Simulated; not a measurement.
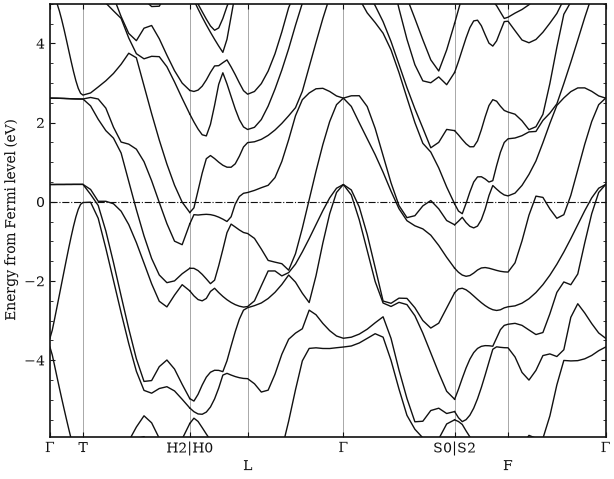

Band structure of AlBAs2, space group R-3m (No. 166), 4 atoms in the cell. DFT PBE, scalar-relativistic, plane waves, PAW, no spin polarisation, 18×18×18 k mesh, 420 eV cutoff, Gaussian smearing of 0.1 eV. Energies are counted from the Fermi level.

A metal: bands cross the Fermi level along this path. At Γ the nearest levels lie 3.45 eV below and 0.43 eV above the Fermi level.

The structure is an invented one, so it need not be a known or stable phase.

Cost: the PBE single point behind this (4 atoms in its input) took 2.4 min (wall time) on one thread of Arm Neoverse V2, with a peak memory of 1.4 GiB. The host was shared with other jobs. The program was a development build.
